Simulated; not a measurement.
# Kohn anomalies in TaC (Fm-3m)

Does TaC (Fm-3m) have a Kohn anomaly or a soft branch that a wide smearing hides?

Main program and level: unnamed code; DFT PBE, scalar-relativistic, plane waves, PAW.

## (1) Set-up

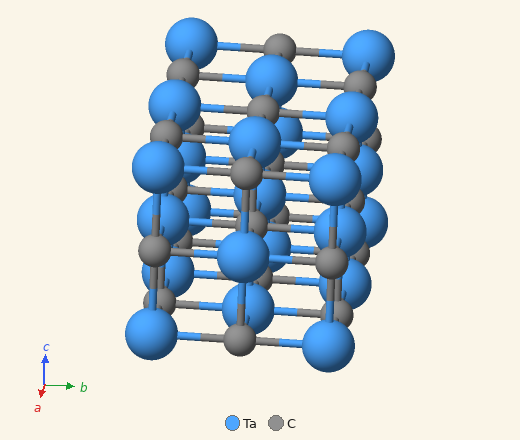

The starting structure, seen slightly off an axis (tantalum blue, carbon grey). 2×1×1 cells are drawn. This picture shows the conventional cell, with its axes. Some periodic images of atoms are drawn too.

## (2) Relaxing cell and atoms

The structure is brought to rest under this functional.

The input, input.yaml:

```yaml
crystal:
  lattice:
    - [0.0, 2.223, 2.223]
    - [2.223, 0.0, 2.223]
    - [2.223, 2.223, 0.0]
  atoms:
    - { symbol: Ta, position: [0.0, 0.0, 0.0] }
    - { symbol: C, position: [0.5, 0.5, 0.5] }
kpoints:
  mp_grid: { grid: [12, 12, 12] }
hamiltonian:
  xc: pbe
scf:
  occupations: { method: gaussian, width: 0.1 }
output:
  forces: true
  stress: true
  eigenvalues: true
  write_density: true
  write_potential: true
  elf: true
  volumetric_format: npy
relax:
  adjacent_minimum: "off"
  f_tol: 0.005
  max_steps: 80
  cell: { stress_tol: 0.05 }
```

The run is started by

```sh
dft run input.yaml --threads 4 --pin off --max-ram 8192MiB --backend cpu --events-out ev --progress --plain --runs-dir out
```

Numbers of over 12 decimals in the logs are rounded to 6 here.

What it wrote:

```text
[the first part of the log is left out]
  E_hartree    = 190.118742
  E_xc         = -267.887202
  E_vxc        = -265.463152  (∫ρ·V_xc dr)
  E_paw        = -8495.811587  (= ΣΔE_a)
  E_vpaw       = -119.825558  (= ΣTr[D̂ρ^β])
  E_aug_tail   = 0.000165  (compensation charges beyond the density's cutoff)
  E_ewald      = -1546.788919
  E_smearing   = -0.005132  (= −TS)
  E_closure    = -0.000000  (closes the sum)
  Σ components = -10184.384774   (vs F -10184.384774, Δ=0.00e0)
--- Forces (eV/Å), atoms counted from 1 ---
  atom   1  Ta    -0.00000000    -0.00000000     0.00000000
  atom   2  C      0.00000000     0.00000000     0.00000000
  max |Σ_I F_I| component: 1.25e-30 eV/Å
--- Stress (GPa, compression-positive) ---
        0.047594      -0.000000      -0.000000
       -0.000000       0.047594       0.000000
       -0.000000       0.000000       0.047594
  P = ⅓ Tr σ = 0.0476 GPa (0.476 kbar)
--- Band table (eV; the first three rows and the last of 72) ---
  k-point 0: bands = ["-49.0625", "-15.3336", "-15.3336", "-15.3336", "5.0240", "18.4213", "18.4213", "18.4213", "19.2452", "19.2452", "19.2452", "20.3752", "20.3752"]
  k-point 1: bands = ["-49.0597", "-15.3818", "-15.3385", "-15.3385", "5.2142", "17.4982", "17.8995", "17.8995", "18.9062", "18.9062", "19.7575", "21.6157", "21.6157"]
  k-point 2: bands = ["-49.0517", "-15.5112", "-15.3517", "-15.3517", "5.7596", "16.0491", "16.7059", "16.7059", "19.3584", "19.3584", "20.2453", "23.4640", "23.4640"]
  k-point 71: bands = ["-49.0047", "-15.7569", "-15.7569", "-15.5809", "7.9716", "14.4936", "14.7666", "14.7666", "21.3140", "21.3140", "23.7591", "24.6002", "25.9631"]
--- Relaxed structure (4 steps of the walk, 4 accepted, 1 SCFs on fresh bases) ---
  F+E_penalty+E_count = -10184.38477400 eV   max|allowed force component| = 1.479e-30 eV/Å   (the final SCF, on the basis selected at the relaxed cell)
  cell:  # Å, volume = 22.4132 Å³
    - [0, 2.237816, 2.237816]
    - [2.237816, 0, 2.237816]
    - [2.237816, 2.237816, 0]
  atoms:
    - { symbol: Ta, position: [0, 0, 0] }
    - { symbol: C, position: [0.5, 0.5, 0.5] }
```

Elapsed: 2.8 s, on 4 threads of Arm Neoverse V1, shared host; peak memory 0.31 GiB; 9.3 s of CPU time.

Relaxation path:

| step | energy less that of the first step (eV) | largest force component (eV/Å) | pressure (GPa) | volume (Å³) |
| --- | --- | --- | --- | --- |
| 1 | 0.0000 | 0.0000 | 6.79 | 21.97 |
| 2 | -0.0051 | 0.0000 | -3.55 | 22.66 |
| 3 | -0.0083 | 0.0000 | -0.11 | 22.42 |
| 4 | -0.0084 | 0.0000 | 0.00 | 22.41 |
| 5 | -0.0093 | 0.0000 | 0.05 | 22.41 |

The log counts 1 steps on a newly chosen plane-wave basis, not all of them marked here; energy and pressure can jump at such steps.

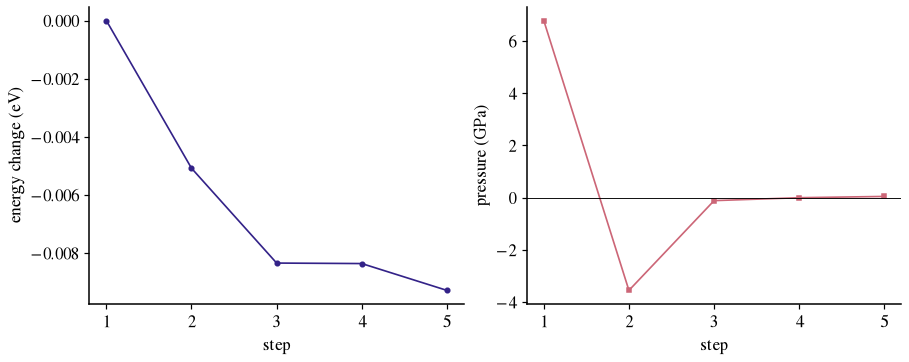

Energy and pressure along the relaxation.

| conventional cell, symmetrised | before | after | change |
| --- | --- | --- | --- |
| a (Å) | 4.446 | 4.476 | +0.7 % |
| b (Å) | 4.446 | 4.476 | +0.7 % |
| c (Å) | 4.446 | 4.476 | +0.7 % |
| volume (Å³/atom) | 10.99 | 11.21 | +2.0 % |

The relaxed structure:

```
Ta C
1.0
     0.00000    2.23782    2.23782
     2.23782    0.00000    2.23782
     2.23782    2.23782    0.00000
Ta C
1 1
Cartesian
  0.0000 0.0000 0.0000
  2.2378 2.2378 2.2378
```

This step gave:

| Property | Result |
| --- | --- |
| pressure | 0.04759 GPa |
| volume per atom | 11.21 Å³ |
| metallic on mesh | yes |
| gap on the k-mesh | 0 eV |

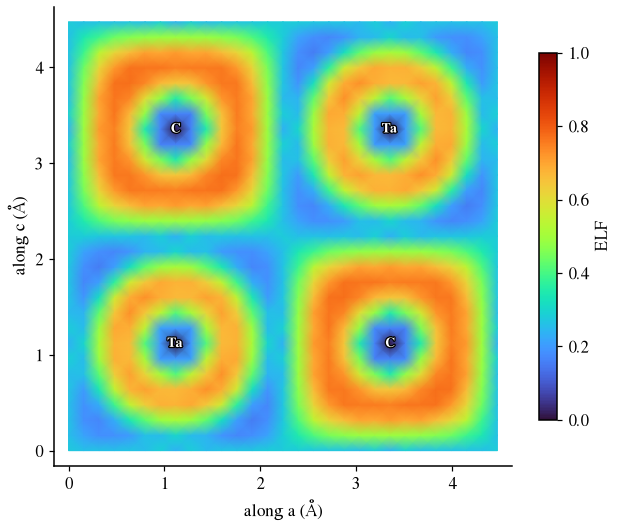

ELF in the ac plane of the conventional cell at fractional y = 0.000, with atoms of Ta and C within 0.2 Å of it. It is the smooth field of the valence electrons, not physical close to the nuclei. The map starts off the cell's origin, so that atoms lie inside it.

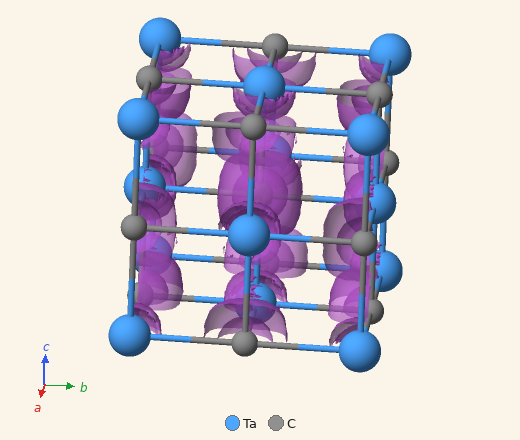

Surface of ELF = 0.7.

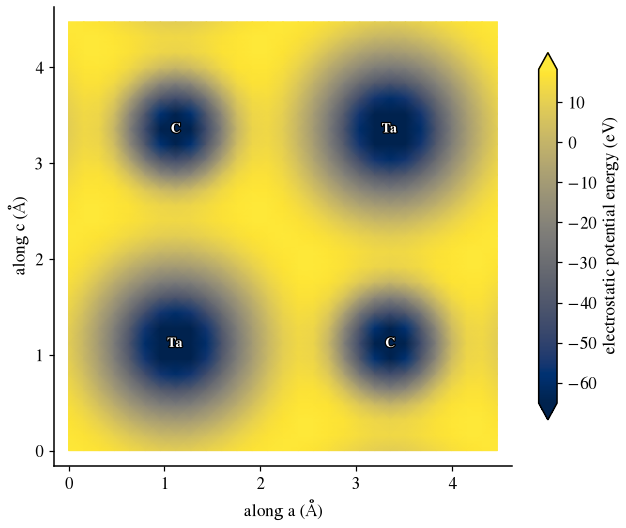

Electrostatic potential energy in the ac plane of the conventional cell at fractional y = 0.000, with atoms of Ta and C within 0.2 Å of it. With pseudopotentials it is smooth inside the atoms' cores, unlike the true potential. The map starts off the cell's origin, so that atoms lie inside it.

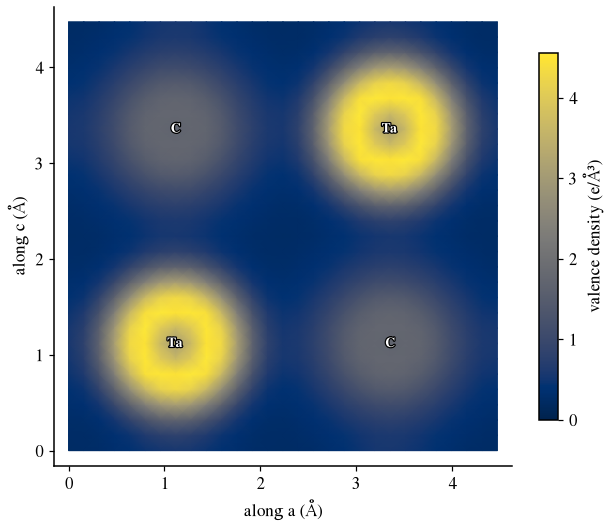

Valence density in the ac plane of the conventional cell at fractional y = 0.000, with atoms of Ta and C within 0.2 Å of it. It is the smooth field of the valence electrons, not physical close to the nuclei. The map starts off the cell's origin, so that atoms lie inside it.

The largest force is now zero by symmetry and the largest stress component 0.048 GPa, small enough for phonons.

## (3) Phonons along a line: Fermi–Dirac smearing of 0.1 eV

The smearing blurs the Fermi surface that screens the phonons; a Fermi–Dirac width is an electronic temperature.

The input, input.yaml:

```yaml
crystal:
  lattice:
    - [0.0, 2.2378159483, 2.2378159483]
    - [2.2378159483, 0.0, 2.2378159483]
    - [2.2378159483, 2.2378159483, 0.0]
  atoms:
    - { symbol: Ta, position: [0.0, 0.0, 0.0] }
    - { symbol: C, position: [0.5, 0.5, 0.5] }
kpoints:
  mp_grid: { grid: [20, 20, 20] }
hamiltonian:
  xc: pbe
scf:
  occupations: { method: fermi_dirac, width: 0.1 }
output:
  eigenvalues: true
phonons:
  method: dfpt
  qpoints: [[0, 0, 0], [0.25, 0.0, 0.25], [0.5, 0.0, 0.5]]
```

What it wrote:

```text
[...]
Crystal: 2 atoms, lattice volume = 22.413 Å³
Basis set: ecut = 420 eV, 411 PW (Γ), exchange–correlation on 48×48×48 points (8 copies of the dense FFT grid, shifted against one another)
Bands: 13, of which v1, the nominal top of the filled ones, is band 9 counted from 1 (8 counted from 0)
Symmetry: 48 space group operations
k-points: 256 of 8000
[...]
SCF iter   1: F=—  HF=-10184.396394 eV  |F-HF|=—  |Δ(HF+E_count)|=         —  Δρ=1.86e-3  dr2=5.52e-4  ethr=1.77e-3  ⟨swp⟩=5.5  Hψ=39632  notcnv=0  defer=209
automatic band count: the SCF goes on with 17 bands, as 13 were too few: the levels above may hold too much charge
[...]
SCF iter   2: F=—  HF=-10184.396106 eV  |F-HF|=—  |Δ(HF+E_count)|=   2.89e-4  Δρ=1.38e-3  dr2=3.99e-4  ethr=3.25e-6  ⟨swp⟩=2.3  Hψ=7538  notcnv=0  defer=214
[...]
SCF iter   8: F=-10184.396119 eV  HF=-10184.396119 eV  |F-HF|=3.64e-12  |Δ(HF+E_count)|=  9.09e-12  Δρ=8.40e-8  dr2=1.21e-12  ethr=1.00e-12  ⟨swp⟩=8.9  Hψ=17419  notcnv=0
SCF 1 converged in 8 iterations: F = -10184.396119 eV  dr2 = 1.21e-12
[...]
NSCF: frozen V_eff on 256 k-points
[...]
DFPT response loops at q = (0, 0, 0) (fractional): preconditioner auto → Kerker (q_TF=auto, 2.605 Å⁻¹) (partly filled bands, converged f_vac=0.000); β = 1.00, the filter's whole step (`scf.mixing.beta` (0.50) is not read by the response loops under this deck's `scf.mixing.preconditioner`; to damp them name `kerker` or `kerker_dos`, under which they read `scf.mixing.beta`, and type it under 1.00, their step now; both keys bind the ground state too); Broyden in place of MSR1
[...]
SCF converged after 8 iterations
Free energy (F): -10184.396119 eV
[...]
Internal energy: -10184.375269 eV  (E = F + TS)
E sigma→0 (E₀):  -10184.385694 eV
Entropy (-TS):   -0.020850 eV (-10.425 meV/atom)
Fermi energy:    19.739159 eV
[...]
--- Band table (eV; the first three rows and the last of 256) ---
  k-point 0: bands = [... 5 lower, 18.4240, 18.4240, 18.4240, 19.2427, 19.2427, 19.2427, 20.3787, 20.3787, ... 4 higher]
  k-point 1: bands = [... 5 lower, 17.9990, 18.2790, 18.2790, 18.9414, 18.9414, 19.5127, 20.9617, 20.9617, ... 4 higher]
  k-point 2: bands = [... 5 lower, 17.2244, 17.6633, 17.6633, 18.9575, 18.9575, 19.8676, 21.9699, 21.9699, ... 4 higher]
  k-point 255: bands = [... 5 lower, 14.4931, 14.7666, 14.7666, 21.3150, 21.3150, 23.7637, 24.6033, 25.9663, ... 4 higher]
--- Phonons (Γ-DFPT): 2 representative perturbations + reference (Σ response iterations 6) ---
  ASR residual: 5.471e-4 → 0.000e0 eV/Å²; symmetrization residual: 1.045e-6 eV/Å²
  ASR residual per site (eV/Å²): 5.47e-4 1.10e-4
  Γ frequencies (cm⁻¹): 0.00 0.00 0.00 538.74 538.74 538.74
  non-analytic LO–TO correction: not included (Born effective charges unavailable; polar crystals: no LO–TO splitting at Γ)
--- Phonons (arbitrary-q DFPT): 3 explicit q-points ---
  q = [0, 0, 0] (of the zone-centre solve; hermiticity 1.74e-7, symmetrization 1.58e-13): -0.00 -0.00 0.00 538.74 538.74 538.74
  q = [0.25, 0, 0.25] (4 solved perturbations in 6840 linear systems a pass and spin channel, the states on 2210 of 8000 k-point pairs; hermiticity 4.76e-8, symmetrization 3.26e-14): 114.60 114.60 142.97 549.28 549.28 639.98
[...]
sum rule: each row above includes the acoustic sum rule's correction from the zone centre's row sums; it moved no ω² by more than (1.58 cm⁻¹)²
```

It took 86 s on 4 threads; peak memory 1.9 GiB.

Reading the cycles: dr2 is the Hartree energy of the density residual (eV), the measure of convergence; HF is the Harris–Foulkes estimate of the energy, which meets the free energy F at convergence.

Each wavevector solved by linear response. Frequency against |q| along the line:

| \|q\| along the line (Å⁻¹) | mode 1 = mode 2 (cm⁻¹) | mode 3 (cm⁻¹) | mode 4 = mode 5 (cm⁻¹) | mode 6 (cm⁻¹) |
| --- | --- | --- | --- | --- |
| 0.000 | 0 | 0 | 539 | 539 |
| 0.702 | 115 | 143 | 549 | 640 |
| 1.404 | 148 | 172 | 576 | 612 |

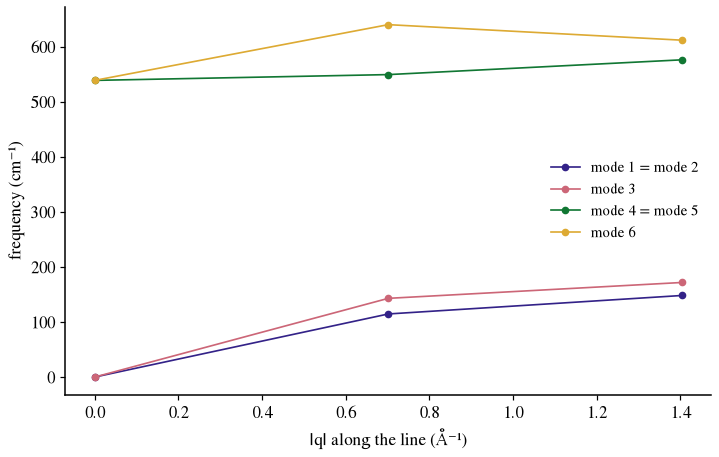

Frequency, plotted against |q| along the line.

## (4) Wavevectors along a line: Fermi–Dirac smearing of 0.25 eV

Each wavevector is solved by itself, so no interpolation smooths a dip of the branch.

input.yaml: that of step 3 with these lines changed.

```diff
@@ -13,3 +13,3 @@
 scf:
-  occupations: { method: fermi_dirac, width: 0.1 }
+  occupations: { method: fermi_dirac, width: 0.25 }
 output:
```

Wider smearing eases the sum over k-points of a metal but moves the result away from its zero-temperature value.

What it wrote:

```text
[...]
Crystal: 2 atoms, lattice volume = 22.413 Å³
Basis set: ecut = 420 eV, 411 PW (Γ), exchange–correlation on 48×48×48 points (8 copies of the dense FFT grid, shifted against one another)
Bands: 13, of which v1, the nominal top of the filled ones, is band 9 counted from 1 (8 counted from 0)
Symmetry: 48 space group operations
k-points: 256 of 8000
[...]
SCF iter   1: F=—  HF=-10184.451561 eV  |F-HF|=—  |Δ(HF+E_count)|=         —  Δρ=1.71e-3  dr2=3.94e-4  ethr=1.77e-3  ⟨swp⟩=5.1  Hψ=38105  notcnv=0
[...]
SCF iter   8: F=-10184.451294 eV  HF=-10184.451294 eV  |F-HF|=1.82e-12  |Δ(HF+E_count)|=  9.09e-12  Δρ=8.63e-8  dr2=5.18e-13  ethr=1.00e-12  ⟨swp⟩=5.0  Hψ=13001  notcnv=0
SCF 1 converged in 8 iterations: F = -10184.451294 eV  dr2 = 5.18e-13
[...]
SCF converged after 8 iterations
Free energy (F): -10184.451294 eV
[...]
Internal energy: -10184.319071 eV  (E = F + TS)
E sigma→0 (E₀):  -10184.385183 eV
Entropy (-TS):   -0.132223 eV (-66.112 meV/atom)
Fermi energy:    19.714484 eV
[...]
--- Band table (eV; the first three rows and the last of 256) ---
  k-point 0: bands = [... 5 lower, 18.4270, 18.4270, 18.4270, 19.2407, 19.2407, 19.2407, 20.3824, 20.3824, ... 4 higher]
  k-point 1: bands = [... 5 lower, 18.0006, 18.2808, 18.2808, 18.9420, 18.9420, 19.5120, 20.9640, 20.9640, ... 4 higher]
  k-point 2: bands = [... 5 lower, 17.2252, 17.6638, 17.6638, 18.9599, 18.9599, 19.8677, 21.9716, 21.9716, ... 4 higher]
  k-point 255: bands = [... 5 lower, 14.4929, 14.7668, 14.7668, 21.3163, 21.3163, 23.7686, 24.6066, 25.9700, ... 4 higher]
[...]
ASR residual: 8.837e-4 → 0.000e0 eV/Å²; symmetrization residual: 1.110e-6 eV/Å²
  ASR residual per site (eV/Å²): 8.84e-4 5.02e-5
  Γ frequencies (cm⁻¹): 0.00 0.00 0.00 534.45 534.45 534.45
[...]
--- Phonons (arbitrary-q DFPT): 3 explicit q-points ---
[...]
```

The job ended after 92 s (4 threads; peak memory 2 GiB; 5.9 min of CPU time).

Each wavevector solved by linear response. Frequency against |q| along the line:

| \|q\| along the line (Å⁻¹) | mode 1 = mode 2 (cm⁻¹) | mode 3 (cm⁻¹) | mode 4 = mode 5 (cm⁻¹) | mode 6 (cm⁻¹) |
| --- | --- | --- | --- | --- |
| 0.000 | 0 | 0 | 534 | 534 |
| 0.702 | 113 | 141 | 546 | 635 |
| 1.404 | 146 | 169 | 574 | 607 |

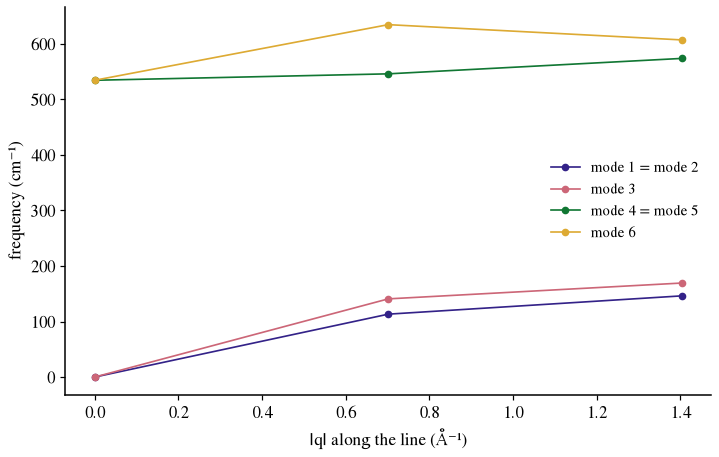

Frequency, plotted against |q| along the line.

Against step 3 (now smearing width 0.25 eV), the free energy moves by -27.6 meV an atom.

## (5) Wavevectors along a line: Fermi–Dirac smearing of 0.04 eV

Each wavevector is solved by itself, so no interpolation smooths a dip of the branch.

input.yaml: that of step 4 with these lines changed.

```diff
@@ -13,3 +13,3 @@
 scf:
-  occupations: { method: fermi_dirac, width: 0.25 }
+  occupations: { method: fermi_dirac, width: 0.04 }
 output:
```

Narrower smearing comes nearer the zero-temperature value but asks more of the mesh.

What it wrote:

```text
[...]
Crystal: 2 atoms, lattice volume = 22.413 Å³
Basis set: ecut = 420 eV, 411 PW (Γ), exchange–correlation on 48×48×48 points (8 copies of the dense FFT grid, shifted against one another)
Bands: 13, of which v1, the nominal top of the filled ones, is band 9 counted from 1 (8 counted from 0)
Symmetry: 48 space group operations
k-points: 256 of 8000
[...]
SCF iter   1: F=—  HF=-10184.387194 eV  |F-HF|=—  |Δ(HF+E_count)|=         —  Δρ=1.87e-3  dr2=5.70e-4  ethr=1.77e-3  ⟨swp⟩=6.1  Hψ=17835  notcnv=0
[...]
SCF iter   8: F=-10184.387180 eV  HF=-10184.387180 eV  |F-HF|=1.82e-12  |Δ(HF+E_count)|=  7.28e-12  Δρ=6.39e-8  dr2=3.85e-13  ethr=1.00e-12  ⟨swp⟩=5.6  Hψ=12609  notcnv=0
SCF 1 converged in 8 iterations: F = -10184.387180 eV  dr2 = 3.85e-13
[...]
SCF converged after 8 iterations
Free energy (F): -10184.387180 eV
[...]
Internal energy: -10184.383457 eV  (E = F + TS)
E sigma→0 (E₀):  -10184.385318 eV
Entropy (-TS):   -0.003724 eV (-1.862 meV/atom)
Fermi energy:    19.760856 eV
[...]
--- Band table (eV; the first three rows and the last of 256) ---
  k-point 0: bands = [... 5 lower, 18.4242, 18.4242, 18.4242, 19.2418, 19.2418, 19.2418, 20.3789, 20.3789]
  k-point 1: bands = [... 5 lower, 17.9990, 18.2790, 18.2790, 18.9411, 18.9411, 19.5120, 20.9616, 20.9616]
  k-point 2: bands = [... 5 lower, 17.2242, 17.6630, 17.6630, 18.9575, 18.9575, 19.8672, 21.9697, 21.9697]
  k-point 255: bands = [... 5 lower, 14.4927, 14.7663, 14.7663, 21.3148, 21.3148, 23.7641, 24.6035, 25.9664]
[...]
ASR residual: 3.511e-5 → 0.000e0 eV/Å²; symmetrization residual: 6.138e-7 eV/Å²
  ASR residual per site (eV/Å²): 3.51e-5 3.84e-6
  Γ frequencies (cm⁻¹): 0.00 0.00 0.00 538.73 538.73 538.73
[...]
--- Phonons (arbitrary-q DFPT): 3 explicit q-points ---
[...]
```

Wall time 80 s (4 threads); peak memory 1.7 GiB; 5.1 min of CPU time.

[end of part 1 of 2]

[Logs are printed without paths, hosts, clocks, repeated set-up lines and the standing remarks that a program may print on its own settings, such as how far it seeks lower states.]

[Hosts, paths, dates, database ids (printed as entryN), source tags and the programs' standing remarks are cut or masked in the printed files.]
